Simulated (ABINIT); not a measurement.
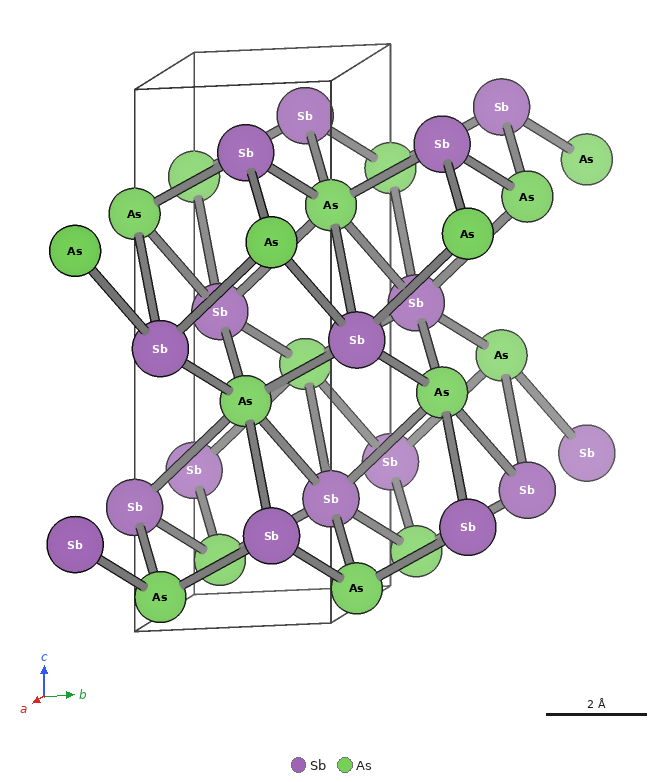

Figure 1. The structure (ball-and-stick view of the cell 3 times as large as that of the calculation, set on its symmetry axes, repeated 2 × 2 × 1, seen slightly off an axis). An atom can appear more than once, as a periodic image. Near neighbours in the periodic cell (some may lie outside the picture): Sb has 6 As at 2.73 to 3.30 Å; As has 6 Sb at 2.73 to 3.30 Å.

SbAs: positron calculation (part 1 of 2)

System: SbAs (R3m, 2 atoms in the cell).
Method: Kohn-Sham DFT of a periodic cell, PBEsol, JTH PAW PBE v2.0 sp, no spin polarisation (ABINIT 10.8.3).

The structure derives from a Materials Project entry.

The input
```
# Datasets
ndtset 2

# Pseudopotentials
pp_dirpath "./"
pseudos "Sb.GGA_PBE-JTH_sp.xml, As.GGA_PBE-JTH_sp.xml"

# Structure
acell 4.3957148216 4.3957148216 4.3957148216 Angstrom
rprim
     0.4624308456     0.2669845732     0.8455039626
    -0.4624308456     0.2669845732     0.8455039626
     0.0000000000    -0.5339691464     0.8455039626
ntypat 2
znucl 51 33
natom 2
typat 1 2
xred
   0.7709015900   0.7709015900   0.7709015900
   0.2291004100   0.2291004100   0.2291004100

# Plane-wave basis
ecut 299.325249 eV
pawecutdg 22.0

# Exchange and correlation
ixc -116133

# SCF cycle
nstep 80

# Output
iomode 3
prteig 0
prtebands 0
prtwf 0

# Dataset 1: electrons
kptopt1 1
ngkpt1 6 6 6
nshiftk1 1
shiftk1 0.0 0.0 0.0
nband1 9
occopt1 3
tsmear1 0.05 eV
tolvrs1 1.0e-10
prtden1 1

# Dataset 2: positron in the electrons' density
positron2 1
ixcpositron2 3
getden2 1
kptopt2 0
nkpt2 1
kpt2 0.0 0.0 0.0
nband2 1
occopt2 2
occ2 1.0
posocc2 1.0
toldfe2 1.0e-7
nline2 10
nnsclo2 2
optforces2 0
optstress2 0
prtden2 0
```

Hardware: 1 thread of Arm Neoverse V2, 112 GiB of memory available, shared host.

Launched with:
```bash
abinit run.abi > log 2>&1
```

The program's output
```
.Version 10.8.3 of ABINIT
 DATASET    1 : space group R3 m (#160); Bravais hR (rhombohedral)
================================================================================
 Values of the parameters that define the memory need for DATASET  1.
     intxc =       0    ionmov =       0      iscf =      17    lmnmax =       8
     lnmax =       4     mgfft =      27  mpssoang =       2    mqgrid =    3001
     natom =       2  nloc_mem =       2    nspden =       1   nspinor =       1
    nsppol =       1      nsym =       6    n1xccc =       1    ntypat =       2
    occopt =       3   xclevel =       2
       mpw =         632          nfft =       19683          nkpt =          32
 PAW method is used; the additional fine FFT grid is defined by:
   mgfftf=        36    nfftf =     46656
================================================================================
================================================================================

 DATASET    2 : space group R3 m (#160); Bravais hR (rhombohedral)
================================================================================
 Values of the parameters that define the memory need for DATASET  2.
     intxc =       0    ionmov =       0      iscf =      17    lmnmax =       8
     lnmax =       4     mgfft =      27  mpssoang =       2    mqgrid =    3001
     natom =       2  nloc_mem =       2    nspden =       1   nspinor =       1
    nsppol =       1      nsym =       6    n1xccc =       1    ntypat =       2
    occopt =       2   xclevel =       2
       mpw =         315          nfft =       19683          nkpt =           1
 PAW method is used; the additional fine FFT grid is defined by:
   mgfftf=        36    nfftf =     46656
================================================================================
================================================================================

--------------------------------------------------------------------------------
------------- Echo of variables that govern the present computation ------------
--------------------------------------------------------------------------------
 -outvars: echo values of preprocessed input variables --------
            acell      8.3066971404E+00  8.3066971404E+00  8.3066971404E+00 Bohr
              amu      1.21753000E+02  7.49215900E+01
             ecut      1.10000000E+01 Hartree
           getden1          0
           getden2          1
              ixc     -116133
      ixcpositron1          1
      ixcpositron2          3
           jdtset        1    2
           kptopt1          1
           kptopt2          0
         kptrlatt        6    0    0      0    6    0      0    0    6
          kptrlen1     4.60952758E+01
          kptrlen2     3.00000000E+01
            natom           2
            nband1          9
            nband2          1
           ndtset           2
            ngfft          27      27      27
          ngfftdg          36      36      36
             nkpt1         32
             nkpt2          1
            nline1          4
            nline2         10
           nnsclo1          0
           nnsclo2          2
            nstep          80
             nsym           6
           ntypat           2
           occopt1          3
           occopt2          2
        optforces1          2
        optforces2          0
        optstress1          1
        optstress2          0
        pawecutdg      2.20000000E+01 Hartree
         positron1          0
         positron2          1
           prtden1          1
           prtden2          0
        prtebands           0
           prteig           0
            prtwf           0
            rprim      4.6243084560E-01  2.6698457320E-01  8.4550396260E-01
                      -4.6243084560E-01  2.6698457320E-01  8.4550396260E-01
                       0.0000000000E+00 -5.3396914640E-01  8.4550396260E-01
           shiftk1     0.00000000E+00  0.00000000E+00  0.00000000E+00
           shiftk2     5.00000000E-01  5.00000000E-01  5.00000000E-01
          spgroup         160
           toldfe1     0.00000000E+00 Hartree
           toldfe2     1.00000000E-07 Hartree
           tolvrs1     1.00000000E-10
           tolvrs2     0.00000000E+00
           tsmear1     1.83746611E-03 Hartree
           tsmear2     1.00000000E-02 Hartree
            typat      1  2
           useylm           1
           xangst      4.0231870457E-17  8.2535011647E-17  8.5953853660E+00
                      -1.1347106588E-17 -2.2154963258E-18  2.5544198339E+00
            xcart      7.6027216696E-17  1.5596856781E-16  1.6242924288E+01
                      -2.1442923773E-17 -4.1866812887E-18  4.8271538966E+00
             xred      7.7090159000E-01  7.7090159000E-01  7.7090159000E-01
                       2.2910041000E-01  2.2910041000E-01  2.2910041000E-01
            znucl       51.00000   33.00000

================================================================================

 chkinp: Checking input parameters for consistency, jdtset=   1.

 chkinp: Checking input parameters for consistency, jdtset=   2.

================================================================================
== DATASET  1 ==================================================================

--- !DatasetInfo
iteration_state: {dtset: 1, }
dimensions: {natom: 2, nkpt: 32, mband: 9, nsppol: 1, nspinor: 1, nspden: 1, mpw: 632, }
cutoff_energies: {ecut:  11.0, pawecutdg:  22.0, }
electrons: {nelect:   1.00000000E+01, charge:   0.00000000E+00, occopt:   3.00000000E+00, tsmear:   1.83746611E-03, }
meta: {optdriver: 0, ionmov: 0, optcell: 0, iscf: 17, paral_kgb: 0, }
...

 Real(R)+Recip(G) space primitive vectors, cartesian coordinates (Bohr,Bohr^-1):
 R(1)=  3.8412730  2.2177600  7.0233453  G(1)=  0.1301652  0.0751509  0.0474608
 R(2)= -3.8412730  2.2177600  7.0233453  G(2)= -0.1301652  0.0751509  0.0474608
 R(3)=  0.0000000 -4.4355200  7.0233453  G(3)=  0.0000000 -0.1503018  0.0474608
 Unit cell volume ucvol=  3.5899218E+02 bohr^3
 Angles (23,13,12)=  5.50881542E+01  5.50881542E+01  5.50881542E+01 degrees

 Coarse grid specifications (used for wave-functions):

 getcut: wavevector=  0.0000  0.0000  0.0000  ngfft=  27  27  27
         ecut(hartree)=     11.000   => boxcut(ratio)=   2.09906

 Fine grid specifications (used for densities):

 getcut: wavevector=  0.0000  0.0000  0.0000  ngfft=  36  36  36
         ecut(hartree)=     22.000   => boxcut(ratio)=   2.05320

--- Pseudopotential description ------------------------------------------------
- pspini: atom type   1  psp file is ./Sb.GGA_PBE-JTH_sp.xml
 Pseudopotential format is: paw10
 basis_size (lnmax)=  4 (lmn_size=  8), orbitals=   0   0   1   1
 Spheres core radius: rc_sph= 2.30676011
 Shapefunction is SIN type: shapef(r)=[sin(pi*r/rshp)/(pi*r/rshp)]**2
 Radius for shape functions =  2.10122246
 Compensation charge density is not taken into account in XC energy/potential

- pspini: atom type   2  psp file is ./As.GGA_PBE-JTH_sp.xml
 Pseudopotential format is: paw10
 basis_size (lnmax)=  4 (lmn_size=  8), orbitals=   0   0   1   1
 Spheres core radius: rc_sph= 2.10391912
 Shapefunction is BESSEL type: shapef(r,l)=aa(1,l)*jl(q(1,l)*r)+aa(2,l)*jl(q(2,l)*r)
 Radius for shape functions =  1.80731519
 Compensation charge density is not taken into account in XC energy/potential

   2.23038861E+03                                ecore*ucvol(ha*bohr**3)
--------------------------------------------------------------------------------

================================================================================

--- !BeginCycle
iteration_state: {dtset: 1, }
solver: {iscf: 17, nstep: 80, nline: 4, wfoptalg: 10, }
tolerances: {tolvrs: 1.00E-10, }
...

     iter   Etot(hartree)      deltaE(h)  residm     nres2
 ETOT  1  -12.096820289155    -1.210E+01 1.845E-01 4.501E-01
 ETOT  2  -12.114625139884    -1.780E-02 2.016E-02 4.978E-02
 ETOT  3  -12.114439576257     1.856E-04 2.514E-03 2.138E-03
 ETOT  4  -12.114439816108    -2.399E-07 3.316E-03 1.009E-04
 ETOT  5  -12.114441054742    -1.239E-06 6.324E-04 3.721E-06
 ETOT  6  -12.114441080000    -2.526E-08 6.285E-04 3.911E-07
 ETOT  7  -12.114441087002    -7.002E-09 9.605E-05 1.274E-08
 ETOT  8  -12.114441087102    -1.002E-10 9.561E-05 1.697E-09
 ETOT  9  -12.114441087109    -6.928E-12 2.276E-05 1.119E-10
 ETOT 10  -12.114441087115    -6.022E-12 3.913E-05 9.576E-12

 At SCF step   10       nres2   =  9.58E-12 < tolvrs=  1.00E-10 =>converged.

 Cartesian components of stress tensor (hartree/bohr^3)
  sigma(1 1)=  4.18759991E-05  sigma(3 2)=  0.00000000E+00
  sigma(2 2)=  4.18759977E-05  sigma(3 1)=  0.00000000E+00
  sigma(3 3)=  7.66652925E-05  sigma(2 1)=  0.00000000E+00

--- !ResultsGS
iteration_state: {dtset: 1, }
comment   : Summary of ground state results
lattice_vectors:
- [  3.8412730,   2.2177600,   7.0233453, ]
- [ -3.8412730,   2.2177600,   7.0233453, ]
- [  0.0000000,  -4.4355200,   7.0233453, ]
lattice_lengths: [   8.30670,    8.30670,    8.30670, ]
lattice_angles: [ 55.088,  55.088,  55.088, ] # degrees, (23, 13, 12)
lattice_volume:   3.5899218E+02
convergence: {deltae: -6.022E-12, res2:  9.576E-12, residm:  3.913E-05, diffor: null, }
etotal    :  -1.21144411E+01
entropy   :   0.00000000E+00
fermie    :  -3.78235493E-01
cartesian_stress_tensor: # hartree/bohr^3
- [  4.18759991E-05,   0.00000000E+00,   0.00000000E+00, ]
- [  0.00000000E+00,   4.18759977E-05,   0.00000000E+00, ]
- [  0.00000000E+00,   0.00000000E+00,   7.66652925E-05, ]
pressure_GPa:  -1.5732E+00
xred      :
- [  7.7090E-01,   7.7090E-01,   7.7090E-01, Sb]
- [  2.2910E-01,   2.2910E-01,   2.2910E-01, As]
cartesian_forces: # hartree/bohr
- [  1.65251601E-19,  -4.06719411E-20,  -2.29277352E-03, ]
- [ -1.65251601E-19,   4.06719411E-20,   2.29277352E-03, ]
force_length_stats: {min:   2.29277352E-03, max:   2.29277352E-03, mean:   2.29277352E-03, }
...

 Integrated electronic density in atomic spheres:
 ------------------------------------------------
 Atom  Sphere_radius  Integrated_density
    1        2.30676          2.25241244
    2        2.10392          2.60467023

================================================================================

 ----iterations are completed or convergence reached----

 Mean square residual over all n,k,spin=   28.487E-08; max=  39.131E-06
 reduced coordinates (array xred) for    2 atoms
       0.770901590000      0.770901590000      0.770901590000
       0.229100410000      0.229100410000      0.229100410000
 rms dE/dt=  1.6104E-02; max dE/dt=  1.6285E-02; dE/dt below (all hartree)
    1       0.016285038501      0.016285038501      0.016285038501
    2      -0.015920842021     -0.015920842021     -0.015920842021

 cartesian coordinates (angstrom) at end:
    1      0.00000000000000     0.00000000000000     8.59538536604778
    2     -0.00000000000000    -0.00000000000000     2.55441983388508

 cartesian forces (hartree/bohr) at end:
    1      0.00000000000000    -0.00000000000000    -0.00229277352350
    2     -0.00000000000000     0.00000000000000     0.00229277352350
 frms,max,avg= 1.3237334E-03 2.2927735E-03   0.000E+00  0.000E+00 -2.593E-05 h/b
```
